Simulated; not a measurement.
**Single-point calculation of Si₆O₁₁ (charge +2)**

Si₆O₁₁ (defect cell, 17 atoms in the cell, total charge +2), computed with DFT LDA+D3(BJ), scalar-relativistic, plane waves, PAW, PAW set soft_1, no spin polarisation.

The structure derives from an entry of the Crystallography Open Database. Figures and captions count atoms from 1; the log counts them from 0 in places.

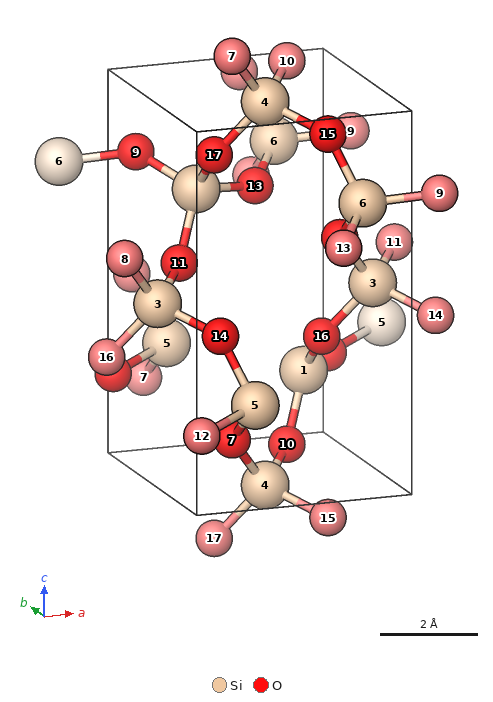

The input geometry (ball-and-stick view of the cell of the calculation, seen slightly off an axis; neighbours outside the cell are drawn fainter; atoms are numbered from 1 in the order of the input). Near neighbours in the crystal (not all of them lie inside the picture): Si has 3 O at 1.09 to 1.90 Å; Si has 4 O at 1.61 Å; O has 2 Si at 1.09 to 1.90 Å.

## The input
```yaml
crystal:
  lattice:
    - [-2.3787273191, 4.120076574, 0.0]
    - [0.0, 0.0, 5.2863858066]
    - [7.1361819573, 4.120076574, 0.0]
  atoms:
    - { symbol: Si, position: [0.7721166576, 0.6666666667, 0.2278833424] }
    - { symbol: Si, position: [0.2721166576, 0.6666666667, 0.7278833424] }
    - { symbol: Si, position: [0.9557666849, 0.3333333333, 0.5] }
    - { symbol: Si, position: [0.4557666849, 0.3333333333, 0.0] }
    - { symbol: Si, position: [0.2721166576, 0.0, 0.2721166576] }
    - { symbol: Si, position: [0.7721166576, 0.0, 0.7721166576] }
    - { symbol: O, position: [0.2605084505, 0.2318883812, 0.1450650674] }
    - { symbol: O, position: [0.7605084505, 0.2318883812, 0.6450650674] }
    - { symbol: O, position: [0.0873433758, 0.8985550478, 0.797213241] }
    - { symbol: O, position: [0.6521481737, 0.5652217145, 0.0577216916] }
    - { symbol: O, position: [0.1521481737, 0.5652217145, 0.5577216916] }
    - { symbol: O, position: [-0.0578978657, 0.802065556, 0.2424587292] }
    - { symbol: O, position: [0.5873433758, 0.7681116188, 0.702786759] }
    - { symbol: O, position: [0.1521481737, 0.1014449522, 0.4422783084] }
    - { symbol: O, position: [0.6521481737, 0.1014449522, 0.9422783084] }
    - { symbol: O, position: [0.7605084505, 0.4347782855, 0.3549349326] }
    - { symbol: O, position: [0.2605084505, 0.4347782855, 0.8549349326] }
total_charge: 2
basis:
  ecutwfc: 420
kpoints:
  mp_grid: { grid: [4, 4, 4] }
hamiltonian:
  xc: lda
  pseudopotentials: { kind: paw, paw: { folder: soft_1 } }
  dispersion: d3bj
scf:
  occupations: { method: gaussian, width: 0.05 }
output:
  forces: true
  stress: true
  eigenvalues: true
  write_density: true
  write_potential: true
  elf: true
  volumetric_format: npy
```

Hardware: 4 threads of Intel Xeon (Granite Rapids), 64 GiB of memory available, shared host.

Launch command:
```bash
dft run input.yaml --threads 4 --pin off --max-ram 8192MiB --backend cpu --events-out ev --progress --plain --runs-dir out
```

## Log
```
Warning: [file] the record states the generating functional pbe (its physics header spells it `PBE`), which answers neither for hamiltonian.xc's functional nor for the lda family's — results may be inconsistent (PPs are generated against a specific XC)
Warning: [file] the record states the generating functional pbe (its physics header spells it `PBE`), which answers neither for hamiltonian.xc's functional nor for the lda family's — results may be inconsistent (PPs are generated against a specific XC)
Warning: the engine holds no damping parameters fitted to this dispersion correction and functional, so the run takes those fitted to pbe (hamiltonian.dispersion, under Limitations)
Engine: dft, x86_64-unknown-linux-gnu
Pseudopotentials: kind: paw
Pseudopotential: Si, paw, valence charge 4, recommended cutoff 420 eV (normal), [file]
Pseudopotential: O, paw, valence charge 6, recommended cutoff 420 eV (normal), [file]
Functional definition: SPW92
  exchange = slater_x
  correlation = pw_c
Crystal: 17 atoms, lattice volume = 207.238 Å³
Basis set: ecut = 420 eV, 4009 PW (Γ)
Bands: 61, of which v1, the nominal top of the filled ones, is band 44 counted from 1 (43 counted from 0)
Symmetry: 1 space group operations
Space group: P1 (ITA 1), of the structure as read, at distance tolerance 5.9e-5 Å
k-points: 36 of 64 (time reversal used)
Non-local potential: Si, projectors of the file, l = 0: 2, l = 1: 2, l = 2: 1
Non-local potential: O, projectors of the file, l = 0: 2, l = 1: 2, l = 2: 1
PAW form: soft (Blöchl's): semilocal exchange-correlation on the pseudo side does not see the compensation charge
PAW frozen core: Si, regenerated for the run's functional, and the local potential with it (the file was generated under x = pbe(κ = 0.804, μ = 0.2195149727645171), c = pbe(β = 0.06672455060314922))
PAW frozen core: O, regenerated for the run's functional, and the local potential with it (the file was generated under x = pbe(κ = 0.804, μ = 0.2195149727645171), c = pbe(β = 0.06672455060314922))
PAW one-centre angular grid: Si, 110 points (default); XC on 64 Gauss nodes
PAW one-centre angular grid: O, 110 points (default); XC on 64 Gauss nodes
Initial density: superposition of atomic densities (chi_scale 0.1, normalization cell, long waves kept (reshape's long-wave potential 0.26 eV rms))
Initial wavefunctions: pseudopotential atomic-orbital guess
Functional: x = slater, c = lda
SCF iter   1: F=—  HF=-9796.936128 eV  |F-HF|=—  |Δ(HF+E_count)|=         —  Δρ=1.97e-1  dr2=7.42e1  ethr=3.10e-3  ⟨swp⟩=6.7  Hψ=10924  notcnv=0  defer=136
preconditioner: auto → Resta (q_TF=auto, 2.365 Å⁻¹)  ε∞=2.8  [insulator: Δε(μ)=3.695 eV  Ē_g=18.199 eV  σ=0.050 eV  W_gap=1.00  n_scr=46 (ndim 8)  ℏωp=24.2 eV  f_vac=0.001  D(μ)=0.00/eV (n_scr^D=0)  ε∞_Penn≈2.8]
SCF iter   2: F=—  HF=-9775.016794 eV  |F-HF|=—  |Δ(HF+E_count)|=    2.19e1  Δρ=7.38e-2  dr2=1.13e1  ethr=3.10e-3  ⟨swp⟩=4.6  Hψ=6191  notcnv=0  defer=460
preconditioner: auto → Kerker (q_TF=auto, 2.365 Å⁻¹)  [metal: Δε(μ)=0.020 eV  Ē_g=15.992 eV  σ=0.050 eV  W_gap=0.22  n_scr=46 (ndim 8)  ℏωp=24.2 eV  f_vac=0.003  D(μ)=6.02/eV (n_scr^D=38)]
SCF iter   3: F=—  HF=-9774.150617 eV  |F-HF|=—  |Δ(HF+E_count)|=   8.66e-1  Δρ=3.69e-2  dr2=3.47e0  ethr=3.10e-3  ⟨swp⟩=5.2  Hψ=4458  notcnv=0  defer=397
SCF iter   4: F=—  HF=-9773.653543 eV  |F-HF|=—  |Δ(HF+E_count)|=   4.97e-1  Δρ=2.20e-2  dr2=1.81e0  ethr=3.10e-3  ⟨swp⟩=2.8  Hψ=2065  notcnv=0  defer=401
SCF iter   5: F=—  HF=-9773.548769 eV  |F-HF|=—  |Δ(HF+E_count)|=   1.05e-1  Δρ=1.82e-2  dr2=1.79e0  ethr=2.06e-3  ⟨swp⟩=1.1  Hψ=2536  notcnv=0  defer=401
SCF iter   6: F=—  HF=-9773.453717 eV  |F-HF|=—  |Δ(HF+E_count)|=   9.51e-2  Δρ=4.34e-3  dr2=1.25e-1  ethr=2.03e-3  ⟨swp⟩=1.1  Hψ=1773  notcnv=0  defer=401
SCF iter   7: F=—  HF=-9773.448347 eV  |F-HF|=—  |Δ(HF+E_count)|=   5.37e-3  Δρ=1.79e-3  dr2=1.33e-2  ethr=1.42e-4  ⟨swp⟩=2.6  Hψ=2332  notcnv=0  defer=426
SCF iter   8: F=—  HF=-9773.447751 eV  |F-HF|=—  |Δ(HF+E_count)|=   5.97e-4  Δρ=5.64e-4  dr2=1.83e-3  ethr=1.51e-5  ⟨swp⟩=1.0  Hψ=1967  notcnv=0  defer=426
SCF iter   9: F=—  HF=-9773.447681 eV  |F-HF|=—  |Δ(HF+E_count)|=   6.99e-5  Δρ=4.09e-4  dr2=1.35e-3  ethr=2.07e-6  ⟨swp⟩=1.9  Hψ=2187  notcnv=0  defer=426
SCF iter  10: F=—  HF=-9773.447611 eV  |F-HF|=—  |Δ(HF+E_count)|=   6.98e-5  Δρ=9.05e-5  dr2=6.30e-5  ethr=1.53e-6  ⟨swp⟩=1.0  Hψ=1766  notcnv=0  defer=426
SCF iter  11: F=—  HF=-9773.447677 eV  |F-HF|=—  |Δ(HF+E_count)|=   6.66e-5  Δρ=4.25e-5  dr2=1.26e-5  ethr=7.16e-8  ⟨swp⟩=2.1  Hψ=3068  notcnv=0  defer=426
SCF iter  12: F=—  HF=-9773.447676 eV  |F-HF|=—  |Δ(HF+E_count)|=   1.53e-6  Δρ=1.73e-5  dr2=2.66e-6  ethr=1.44e-8  ⟨swp⟩=1.6  Hψ=2298  notcnv=0  defer=426
SCF iter  13: F=—  HF=-9773.447676 eV  |F-HF|=—  |Δ(HF+E_count)|=   3.38e-7  Δρ=8.03e-6  dr2=4.72e-7  ethr=3.02e-9  ⟨swp⟩=2.1  Hψ=2954  notcnv=0  defer=426
SCF iter  14: F=—  HF=-9773.447676 eV  |F-HF|=—  |Δ(HF+E_count)|=   6.27e-8  Δρ=4.15e-6  dr2=1.11e-7  ethr=1.14e-10  ⟨swp⟩=23.4  Hψ=22589  notcnv=0
SCF iter  15: F=-9773.447676 eV  HF=-9773.447676 eV  |F-HF|=2.76e-8  |Δ(HF+E_count)|=   1.14e-8  Δρ=2.28e-6  dr2=3.61e-8  ethr=1.14e-10  ⟨swp⟩=9.0  Hψ=14164  notcnv=0
SCF 1 converged in 15 iterations: F = -9773.447676 eV  dr2 = 3.61e-8
  greatest PAW one-centre occupation: 0.906 electrons in one spin orbital (limit 2), on the O atom at site 11 (counted from 0), in its partial waves of l = 0
```

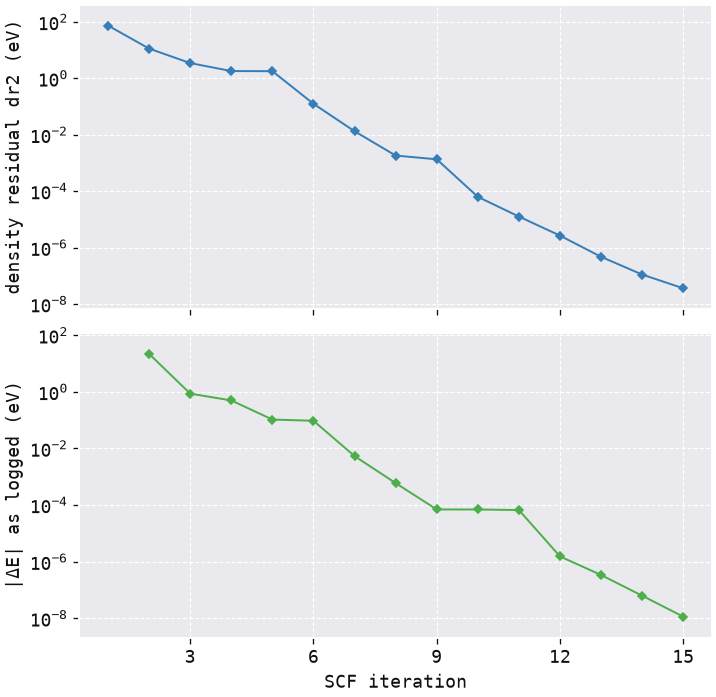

Convergence of the self-consistent field: density residual dr2 and size of the energy change against the SCF iteration. The residual falls at every step.

```
SCF converged after 15 iterations
Free energy (F): -9773.447676 eV
Harris-Foulkes:  -9773.447676 eV  (|F-HF|=2.76e-8)
Internal energy: -9773.434437 eV  (E = F + TS)
E sigma→0 (E₀):  -9773.441056 eV
Entropy (-TS):   -0.013238 eV (-0.779 meV/atom)
Fermi energy:    2.787165 eV
--- Per-component energies (eV) ---
  E_band       = -377.003852
  E_kinetic    = 2133.566756
  E_local      = -5421.224104  (includes V_loc(G=0)·N_el)
  E_nonlocal   = 752.657967
  E_hartree    = 1974.089243
  E_xc         = -1098.055948
  E_vxc        = -1267.786644  (∫ρ·V_xc dr)
  E_paw        = -4597.160332  (= ΣΔE_a)
  E_vpaw       = -522.401502  (= ΣTr[D̂ρ^β])
  E_aug_tail   = 0.009392  (compensation charges beyond the density's cutoff)
  E_ewald      = -3516.228082
  E_disp       = -2.661450  (pairwise vdW)
  E_core_change = 1.572121  (= ΣΔE_core)
  E_smearing   = -0.013238  (= −TS)
  E_closure    = 0.000000  (closes the sum)
  E_deformation_potential = 25.031325  (in the stress; not in F)
  Σ components = -9773.447676   (vs F -9773.447676, Δ=0.00e0)
--- Forces (eV/Å), atoms counted from 1 ---
  atom   1  Si    22.60033968   -57.65865629   -57.10513897
  atom   2  Si    -0.02909879    -0.16590872    -0.09680122
  atom   3  Si     0.85057819     0.54900876     1.01889614
  atom   4  Si    -1.85316362    -0.55968577    -0.36122410
  atom   5  Si     2.51179059    -3.17266549     0.57644841
  atom   6  Si    -0.03046072     0.03446951     0.02773638
  atom   7  O      0.92699188     0.33309755    -1.28842915
  atom   8  O     -0.13960049    -0.14146583    -0.04179796
  atom   9  O      0.11082602     0.26136997     0.01623747
  atom  10  O      0.70348467     0.05379212     0.90520227
  atom  11  O     -0.35575966    -0.18698791    -0.00133953
  atom  12  O    -25.18769738    60.72095888    57.54301668
  atom  13  O     -0.24649368     0.09047572     0.03361286
  atom  14  O     -1.02048437     0.72291322    -1.02319767
  atom  15  O      0.61361801     0.16977359     0.24561153
  atom  16  O      0.13412196    -1.12046101    -0.34932435
  atom  17  O      0.41097416     0.06999471    -0.09945645
  max |Σ_I F_I| component: 5.23e-5 eV/Å
--- Stress (GPa, compression-positive) ---
        8.520621     -11.994224     -13.349953
      -11.994221      36.110402      33.375905
      -13.349951      33.375907      32.735573
  P = ⅓ Tr σ = 25.7889 GPa (257.889 kbar)
--- Band table (eV; the first three rows and the last of 36) ---
  k-point 0: bands = ["-17.6544", "-16.3207", "-15.7938", "-15.5667", "-15.1279", "-14.6342", "-14.6002", "-14.2817", "-14.1376", "-13.9565", "-13.9115", "-5.7332", "-5.1806", "-5.0232", "-4.7077", "-3.2522", "-3.1662", "-2.9826", "-2.7075", "-2.5392", "-2.3063", "-2.2395", "-1.8027", "-1.6863", "-1.0112", "-0.6039", "-0.1413", "-0.0039", "0.1786", "0.3727", "0.4305", "0.5903", "0.8766", "1.0882", "1.2732", "1.4416", "1.5719", "1.6335", "1.8132", "1.8983", "1.9715", "2.1801", "2.4611", "2.6277", "2.7857", "8.8114", "9.1471", "9.3957", "10.1586", "11.6758", "12.0913", "12.2348", "12.5905", "12.6987", "13.0853", "13.4241", "13.4832", "13.7289", "13.8852", "14.2147", "14.3077"]
  k-point 1: bands = ["-17.6525", "-16.2969", "-15.9326", "-15.4112", "-15.1504", "-14.6353", "-14.5908", "-14.2974", "-14.1520", "-13.9569", "-13.9118", "-5.6903", "-5.1487", "-5.0308", "-4.7980", "-3.2538", "-3.1779", "-2.9154", "-2.7095", "-2.5008", "-2.3248", "-2.2384", "-1.8534", "-1.7262", "-1.0361", "-0.6177", "-0.0789", "0.0109", "0.2504", "0.3388", "0.4191", "0.6380", "0.9389", "1.0970", "1.1874", "1.3991", "1.5338", "1.6314", "1.8097", "1.8777", "1.9215", "2.2612", "2.4819", "2.6284", "2.7892", "8.7314", "9.1062", "9.5345", "10.3171", "11.4342", "12.0287", "12.2945", "12.6190", "12.7066", "13.0463", "13.3366", "13.5262", "13.6489", "13.8092", "14.2297", "14.4722"]
  k-point 2: bands = ["-17.6506", "-16.2613", "-16.0352", "-15.2502", "-15.2256", "-14.6326", "-14.5830", "-14.3181", "-14.1642", "-13.9573", "-13.9122", "-5.6430", "-5.0813", "-5.0429", "-4.9229", "-3.2276", "-3.2109", "-2.8447", "-2.7225", "-2.4294", "-2.3728", "-2.2346", "-1.9289", "-1.7434", "-1.0671", "-0.6121", "-0.0327", "0.0167", "0.2575", "0.2973", "0.5729", "0.6717", "0.9218", "1.0605", "1.1774", "1.3413", "1.4754", "1.6385", "1.7935", "1.8679", "1.9006", "2.3206", "2.5151", "2.6122", "2.7946", "8.6656", "9.0957", "9.6130", "10.6191", "11.0871", "11.9561", "12.3706", "12.5984", "12.6891", "13.0804", "13.3392", "13.3639", "13.6577", "13.7601", "14.2351", "14.5903"]
  k-point 35: bands = ["-17.5852", "-16.1817", "-15.7855", "-15.3095", "-15.1233", "-15.0085", "-14.6635", "-14.3093", "-14.1996", "-14.0345", "-13.9642", "-6.0241", "-5.3116", "-4.5719", "-3.9191", "-3.5332", "-3.3347", "-3.2574", "-2.8771", "-2.6885", "-2.3620", "-2.0172", "-1.9273", "-1.6096", "-0.6970", "-0.4792", "-0.3729", "-0.1932", "0.3033", "0.4677", "0.6429", "0.7351", "0.9806", "1.0733", "1.1988", "1.3957", "1.4434", "1.5379", "1.8288", "1.9413", "2.1561", "2.2422", "2.4737", "2.5819", "3.0652", "8.2587", "9.1709", "9.6060", "11.8030", "12.1160", "12.2072", "12.4561", "12.6666", "12.7764", "13.0200", "13.1910", "13.2956", "13.4307", "13.5809", "13.8153", "14.1938"]
```

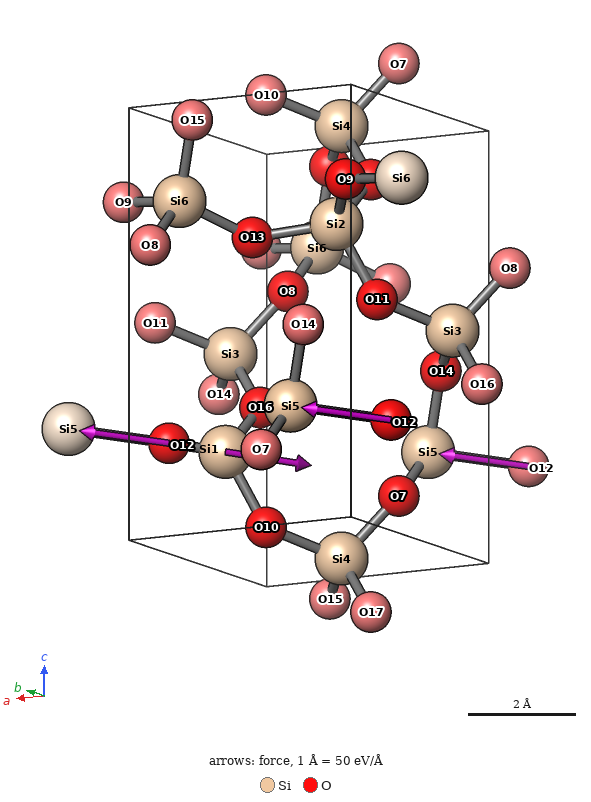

Forces on the atoms as pink arrows (ball-and-stick view of the cell of the calculation, seen at an oblique angle; neighbours outside the cell are drawn fainter; atoms are numbered from 1 in the order of the input); the smallest are left out. The largest act on O12 (87.37 eV/Å); Si1 (84.24 eV/Å). The geometry is not a stationary point of this energy.

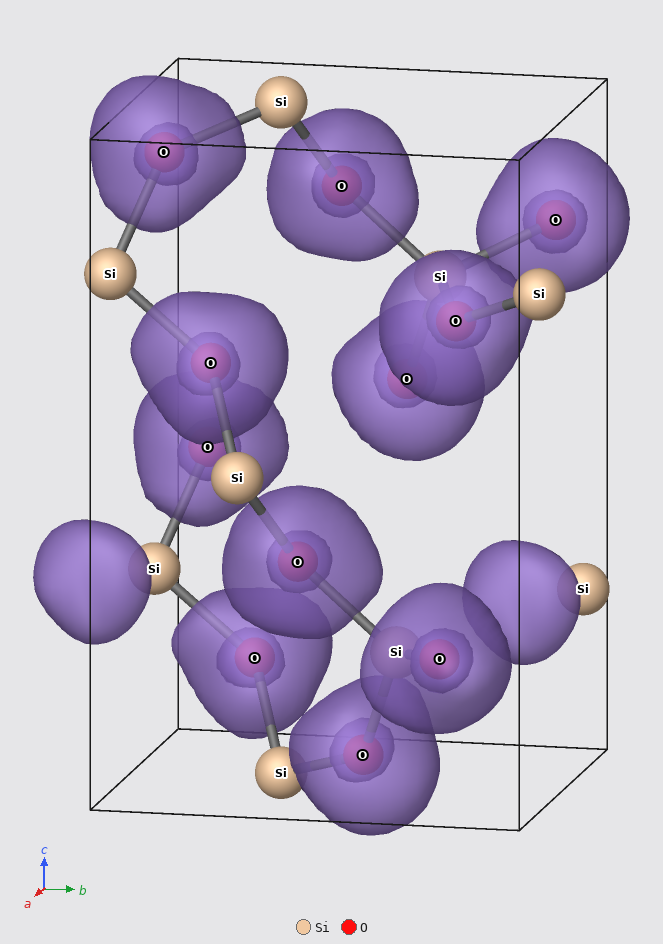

Isosurface of the electron localisation function at 0.7 (purple), seen slightly off an axis. Only the valence region is drawn (cores and ρ < 0.01 e/Å³ removed). Sticks mark near contacts. The outline is the calculation cell. Along the contacts the grid gives the following. Si–O (1.09 Å): the ELF peaks at about 0.75 between the atoms (inside overlapping PAW spheres, so only a guide), which marks a shared but strongly polarised pair. Core electrons are frozen (PAW), so the fields are smoothed inside the atomic spheres.

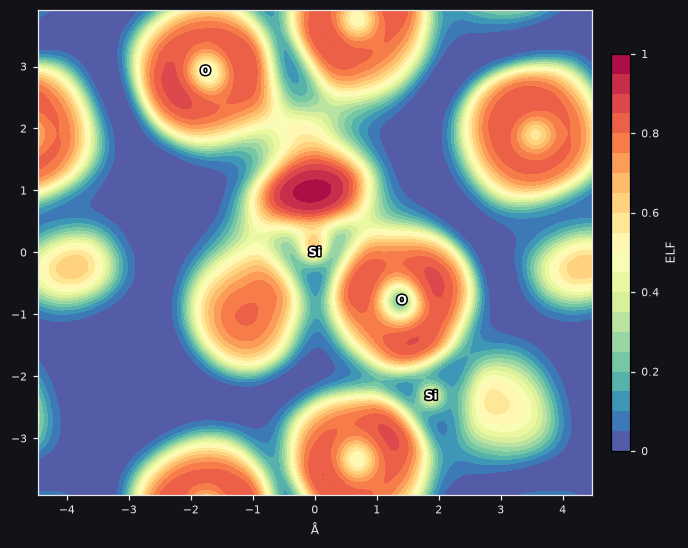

Electron localisation function on the (110) plane of the calculation cell.

## Key numbers

```tsv
quantity	value
outcome	converged
electrons treated	88
free energy	−9773.4477 eV
Fermi energy	2.787 eV
gap on the k-point mesh	none (metallic)
pressure	25.79 GPa
largest force (length of the vector)	87.365 eV/Å
wall time	8.5 s (CPU time 33 s)
peak memory	0.78 GiB
```

## Notes

Notes on the run: the PAW datasets were made with another functional; the dispersion correction has no parameters fitted for this combination and takes those fitted for PBE.
